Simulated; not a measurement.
## Single-point calculation, with input and output: WS2

The run: single-point calculation of WS2 (3 atoms in the cell). Method and program: DFT, PBE, plane waves, PAW, spin-polarised.

The structure derives from an entry of the Crystallography Open Database. Some settings of this run were made unusual or wrong on purpose.

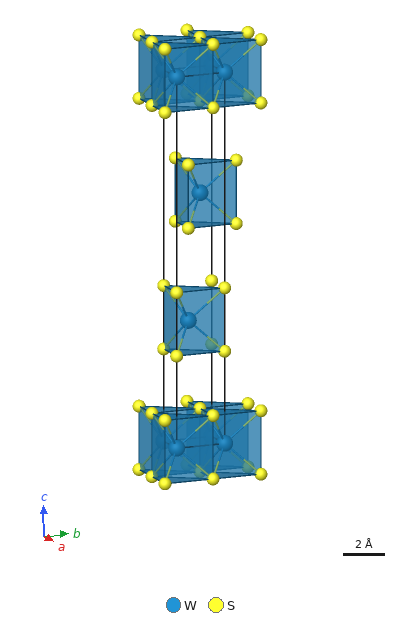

The input geometry (polyhedral view of the cell 3 times as large as that of the calculation, set on its symmetry axes, seen slightly off an axis; polyhedra are completed across the faces of the cell). An atom can appear more than once, as a periodic image.

## The input
```yaml
crystal:
  lattice:
    - [1.582112400887, 0.9134330205569, 6.139104749691]
    - [-1.582112400887, 0.9134330205569, 6.139104749691]
    - [-4.837070128125e-33, -1.826866041064, 6.139104749698]
  atoms:
    - { symbol: W, position: [-0.000670514499944, -0.000670514499944, -0.000670514499944], spin: 2.0 }
    - { symbol: S, position: [0.7513270019132, 0.7513270019132, 0.7513270019132] }
    - { symbol: S, position: [0.5806435125867, 0.5806435125867, 0.5806435125867] }
basis:
  ecutwfc: "80 eV"
  ecutrho_ratio: 4
kpoints:
  mp_grid: { grid: [8, 8, 8] }
hamiltonian:
  xc: pbe
scf:
  occupations: { method: gaussian, width: 0.05 }
  max_iter: 50
output:
  forces: true
  stress: true
magnetization:
  spin_polarized: true
```

Hardware: 4 threads of Arm Neoverse V1, 24 GiB of memory available, shared host.

Launch command:
```bash
dft run input.yaml --threads 4 --pin off --max-ram 8192MiB --backend cpu --events-out ev --progress --plain --runs-dir out
```

## Output
```
Warning: basis.ecutwfc = 80 eV is below the records' recommended 420 eV, and the density's cutoff is lower with it unless basis.ecutrho_ratio is high enough to keep the records' density cutoff: compare with a run at a higher cutoff
Warning: basis.ecutrho_ratio = 4 (ecutrho = 320 eV) is below the records' recommended 1680 eV
basis.fft_grid_basis auto: the FFT boxes are laid along the combinations [[1, 0, -1], [0, 1, -1], [0, 0, 1]] of the cell's own vectors, 3.164, 3.164 and 6.405 Å long. The dense box has 15×15×20 points. Along the cell's own vectors, as sized, it would have 20×20×20, 1.78 times as many. Of the 6 symmetry operations that the crystal satisfies within crystal.symmetry.tolerance (time reversal apart; of a slab, those that keep its plane) the dense box along the cell's own vectors carries 6, and the one as laid loses 4 of those. basis.fft_grid_basis: typed keeps the cell's own vectors: state it where this run's energies or levels are differenced outside the engine with another run's, or held beside a run that keeps those vectors.
Engine: dft, aarch64-unknown-linux-gnu
Pseudopotentials: kind: paw
Pseudopotential: W, paw, valence charge 14, recommended cutoff 420 eV (normal), W.paw
Pseudopotential: S, paw, valence charge 6, recommended cutoff 420 eV (normal), S.paw
Functional definition: PBE
  parameter kappa = 0.804
  parameter beta = 0.06672455060314922
  exchange = pbe_x(kappa = kappa, mu = beta*pi^2/3)
  correlation = pbe_c(beta = beta)
Crystal: 3 atoms, lattice volume = 53.232 Å³
Basis set: ecut = 80 eV, 87 PW (Γ), FFT grids on a1−a3, a2−a3, a3, exchange–correlation on 30×30×40 points (8 copies of the dense FFT grid, shifted against one another)
Bands: 18, of which v1, the nominal top of the filled ones, is band 13 counted from 1 (12 counted from 0)
Symmetry: 6 space group operations
Space group: R3m (ITA 160), of the structure as read, at distance tolerance 3.8e-5 Å
Magnetic group: BNS 160.65 (UNI 1295), of the structure as read, at distance tolerance 3.8e-5 Å
k-points: 65 of 512 (time reversal used)
Non-local potential: W, projectors of the file, l = 0: 3, l = 1: 2, l = 2: 2, l = 3: 1
Non-local potential: S, projectors of the file, l = 0: 2, l = 1: 2, l = 2: 2
PAW form: soft (Blöchl's): semilocal exchange-correlation on the pseudo side does not see the compensation charge
PAW one-centre angular grid: W, 590 points (default); XC on 64 Gauss nodes
PAW one-centre angular grid: S, 110 points (default); XC on 64 Gauss nodes
Initial density: superposition of atomic densities (chi_scale 0.1, normalization cell)
Starting moments: Σ|m| = 2 μB on 1 of 3 sites
Initial wavefunctions: pseudopotential atomic-orbital guess
Functional: x = pbe(κ = 0.804, μ = 0.2195149727645171), c = pbe(β = 0.06672455060314922)
SCF iter   1: F=—  HF=-12080.801486 eV  |F-HF|=—  |Δ(HF+E_count)|=         —  Δρ=1.95e-1 (↑1.95e-1 ↓1.54e-1)  dr2=6.63e1  dr2_m=6.89e-1  M=0.000 μB ∫|m|=0.238 μB  β_m=0.30  ethr=3.10e-3  ⟨swp⟩=5.9  Hψ=12172  notcnv=0
Mixer restart at iter 1: flushing history
preconditioner: auto → none  [insulator: Δε(μ)=0.233 eV  Ē_g=11.453 eV  σ=0.050 eV  W_gap=1.00  n_scr=16 (ndim 8)  ℏωp=21.6 eV  f_vac=0.009  D(μ)=0.00/eV (n_scr^D=0)  ε∞_Penn≈4.6]
SCF iter   2: F=—  HF=-12056.365856 eV  |F-HF|=—  |Δ(HF+E_count)|=    2.44e1  Δρ=1.31e-1 (↑1.31e-1 ↓1.10e-1)  dr2=2.49e1  dr2_m=3.45e-1  M=0.000 μB ∫|m|=0.170 μB  β_m=0.48  ethr=3.10e-3  ⟨swp⟩=3.1  Hψ=6280  notcnv=0  defer=129
SCF iter   3: F=—  HF=-12041.603382 eV  |F-HF|=—  |Δ(HF+E_count)|=    1.48e1  Δρ=4.67e-2 (↑4.67e-2 ↓3.71e-2)  dr2=1.24e1  dr2_m=3.95e-2  M=0.000 μB ∫|m|=0.069 μB  β_m=0.41  ethr=3.10e-3  ⟨swp⟩=3.0  Hψ=6644  notcnv=0  defer=130
SCF iter   4: F=—  HF=-12037.982454 eV  |F-HF|=—  |Δ(HF+E_count)|=    3.62e0  Δρ=1.45e-2 (↑1.21e-2 ↓1.45e-2)  dr2=2.63e-1  dr2_m=4.74e-3  M=0.000 μB ∫|m|=0.038 μB  β_m=0.59  ethr=3.10e-3  ⟨swp⟩=3.5  Hψ=5947  notcnv=0  defer=128
SCF iter   5: F=—  HF=-12038.161688 eV  |F-HF|=—  |Δ(HF+E_count)|=   1.79e-1  Δρ=2.36e-3 (↑1.44e-3 ↓2.36e-3)  dr2=1.33e-2  dr2_m=2.61e-4  M=0.000 μB ∫|m|=0.013 μB  β_m=0.61  ethr=1.01e-3  ⟨swp⟩=2.3  Hψ=4239  notcnv=0  defer=130
SCF iter   6: F=—  HF=-12038.166133 eV  |F-HF|=—  |Δ(HF+E_count)|=   4.45e-3  Δρ=4.08e-4 (↑2.69e-4 ↓4.08e-4)  dr2=3.11e-4  dr2_m=3.15e-5  M=0.000 μB ∫|m|=0.006 μB  β_m=0.65  ethr=5.12e-5  ⟨swp⟩=2.0  Hψ=3130  notcnv=0  defer=130
SCF iter   7: F=—  HF=-12038.166420 eV  |F-HF|=—  |Δ(HF+E_count)|=   2.86e-4  Δρ=2.90e-4 (↑2.70e-4 ↓2.90e-4)  dr2=7.80e-4  dr2_m=6.35e-6  M=0.000 μB ∫|m|=0.003 μB  β_m=0.65  ethr=1.20e-6  ⟨swp⟩=2.1  Hψ=3641  notcnv=0  defer=130
SCF iter   8: F=—  HF=-12038.166278 eV  |F-HF|=—  |Δ(HF+E_count)|=   1.42e-4  Δρ=9.47e-5 (↑7.16e-5 ↓9.47e-5)  dr2=2.68e-6  dr2_m=3.01e-6  M=0.000 μB ∫|m|=0.003 μB  β_m=0.81  ethr=1.20e-6  ⟨swp⟩=2.0  Hψ=3246  notcnv=0  defer=130
SCF iter   9: F=—  HF=-12038.157604 eV  |F-HF|=—  |Δ(HF+E_count)|=   8.67e-3  Δρ=9.55e-5 (↑8.63e-5 ↓9.55e-5)  dr2=1.48e-5  dr2_m=3.10e-7  M=0.000 μB ∫|m|=0.000 μB  β_m=0.81  ethr=1.03e-8  ⟨swp⟩=3.1  Hψ=5246  notcnv=0  defer=130
SCF iter  10: F=—  HF=-12038.157604 eV  |F-HF|=—  |Δ(HF+E_count)|=   1.07e-7  Δρ=6.14e-5 (↑5.43e-5 ↓6.14e-5)  dr2=5.43e-6  dr2_m=1.61e-7  M=0.000 μB ∫|m|=0.000 μB  β_m=0.91  ethr=1.03e-8  ⟨swp⟩=2.3  Hψ=3332  notcnv=0  defer=130
SCF iter  11: F=—  HF=-12038.157605 eV  |F-HF|=—  |Δ(HF+E_count)|=   9.89e-7  Δρ=8.50e-6 (↑8.03e-6 ↓8.50e-6)  dr2=1.60e-7  dr2_m=4.51e-9  M=0.000 μB ∫|m|=0.000 μB  β_m=0.82  ethr=1.03e-8  ⟨swp⟩=2.3  Hψ=3625  notcnv=0  defer=130
SCF iter  12: F=—  HF=-12038.157605 eV  |F-HF|=—  |Δ(HF+E_count)|=   1.15e-8  Δρ=1.23e-6 (↑8.18e-7 ↓1.23e-6)  dr2=7.09e-9  dr2_m=1.32e-10  M=0.000 μB ∫|m|=0.000 μB  β_m=0.74  ethr=6.14e-10  ⟨swp⟩=2.1  Hψ=3295  notcnv=0  defer=130
SCF iter  13: F=-12038.157605 eV  HF=-12038.157605 eV  |F-HF|=6.42e-10  |Δ(HF+E_count)|=   1.04e-9  Δρ=7.02e-7 (↑6.32e-7 ↓7.02e-7)  dr2=1.12e-9  dr2_m=1.26e-11  M=0.000 μB ∫|m|=0.000 μB  ethr=2.73e-11  ⟨swp⟩=7.0  Hψ=8768  notcnv=0
SCF 1 converged in 13 iterations: F = -12038.157605 eV  dr2 = 1.12e-9
  greatest PAW one-centre occupation: 1.186 electrons in one spin orbital (limit 2), on the W atom at site 0 (counted from 0), in its partial waves of l = 1
```

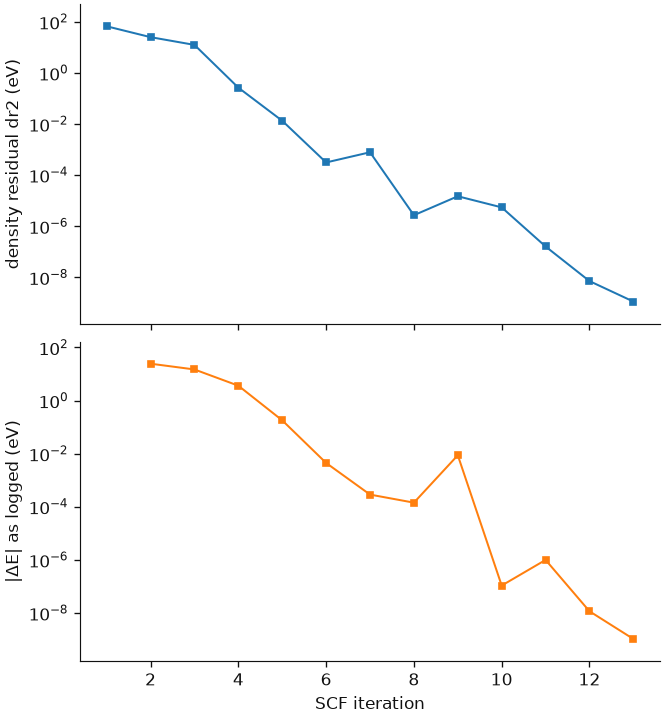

Convergence of the self-consistent field: density residual dr2 and size of the energy change against the SCF iteration. The residual falls unevenly and jumps up by a factor of two or more 2 times on the way down.

```
WARN: the starting moments were not kept: the SCF closed with an absolute magnetisation of 2.8e-6 μB, where they sum to 2 μB in size (1 site). That is at most 0.1 of that sum. Measured as dr2_m measures the in/out step, that magnetisation stands 6.5e-13 eV from none, at or under the dr2_threshold of 1.0e-7 eV: it is no larger than a step whose dr2_m would equal this threshold. The system may hold no moment; this SCF shows only that its start led to no more than that. To try another start: raise the starting moments (crystal.atoms[].spin, magnetization.per_species, magnetization.initial_magnetization, or on a non-collinear deck that types none of these the spinor_matrix: blocks that start its atoms; where the total moment is fixed, keep their sum and leave initial_magnetization as it is; typed ones take the place of any that the run laid by itself, positive ones on a crystal's lanthanoids without a Hubbard term where scf.initial_density.shell_occupations: [] is typed) or, if the notice of its spin-set hold's release reads "site moments contracting" or "site moments show no strong build", lengthen the hold (scf.mixing.spin_hold: { on: { confirm: 4 } }). Each may lead to a state that holds a moment. A second SCF, from the converged charge density, with the starting moments and any scf.initial_density.shell_occupations laid on it anew, would have followed, and was not run: the deck does not ask for one (magnetization.retry_lost_moments is false, the default). To let it run, set magnetization.retry_lost_moments: true and run the deck again, where that key's refused combinations let it; where memory then withholds it, that run's warning says so.
SCF converged after 13 iterations
Magnetization: 0.0000 μB (13.0000 up, 13.0000 down)
Absolute magnetization: 0.0000 μB (∫|ρ↑−ρ↓|, with the PAW one-centre terms)
Spin contamination: 0.0000 ħ² per cell (⟨S²⟩ above its minimum at these occupations)
Per-site moments (μB) at R_I (Å): [(-2.222832362954708e-8, 0.9940527941965923), (-3.165872181798667e-7, 0.9940527941965923), (5.221575751466608e-7, 0.9941607591739187)]
Free energy (F): -12038.157605 eV
Harris-Foulkes:  -12038.157605 eV  (|F-HF|=6.42e-10)
Internal energy: -12038.157605 eV  (E = F + TS)
E sigma→0 (E₀):  -12038.157605 eV
Fermi energy:    14.538166 eV
--- Per-component energies (eV) ---
  E_band       = -213.859579
  E_kinetic    = 557.177539
  E_local      = -1359.245263  (includes V_loc(G=0)·N_el)
  E_nonlocal   = 52.400041
  E_hartree    = 504.484949
  E_xc         = -431.276444
  E_vxc        = -384.744675  (∫ρ·V_xc dr)
  E_paw        = -9716.938377  (= ΣΔE_a)
  E_vpaw       = -88.423806  (= ΣTr[D̂ρ^β])
  E_aug_tail   = 0.007494  (compensation charges beyond the density's cutoff)
  E_ewald      = -1644.767545
  E_smearing   = -0.000000  (= −TS)
  E_closure    = 0.000000  (closes the sum)
  Σ components = -12038.157605   (vs F -12038.157605, Δ=0.00e0)
--- Forces (eV/Å), atoms counted from 1 ---
  atom   1  W     -0.00000000     0.00000000     0.08547061
  atom   2  S      0.00000000    -0.00000000    -0.43654201
  atom   3  S     -0.00000000     0.00000000     0.35117821
  max |Σ_I F_I| component: 1.07e-4 eV/Å
--- Stress (GPa, compression-positive) ---
       16.941131       0.000000      -0.000000
        0.000000      16.941131      -0.000000
       -0.000000      -0.000000     -13.366652
  P = ⅓ Tr σ = 6.8385 GPa (68.385 kbar)
```

## Outcome

| quantity | value |
| --- | --- |
| outcome | converged |
| space group (tolerance 0.01 Å) | R3m (160) |
| electrons treated | 26 |
| free energy | −12038.1576 eV |
| Fermi energy | 14.538 eV |
| net moment of the cell | 0.00 μB |
| integrated absolute moment | 0.00 μB |
| pressure | 6.84 GPa |
| largest force (length of the vector) | 0.437 eV/Å |
| wall time | 1.5 s (CPU time 5.2 s) |
| peak memory | 0.26 GiB |

The input was spoiled on purpose: a cutoff far too low (`basis.ecutwfc`). The plane-wave basis is far from complete, so energies, forces and above all the stress are wrong. The program still converged, but the numbers can't be taken as results for the intended system. The program warns: the cutoff is below the recommended one; some starting moments were not kept.
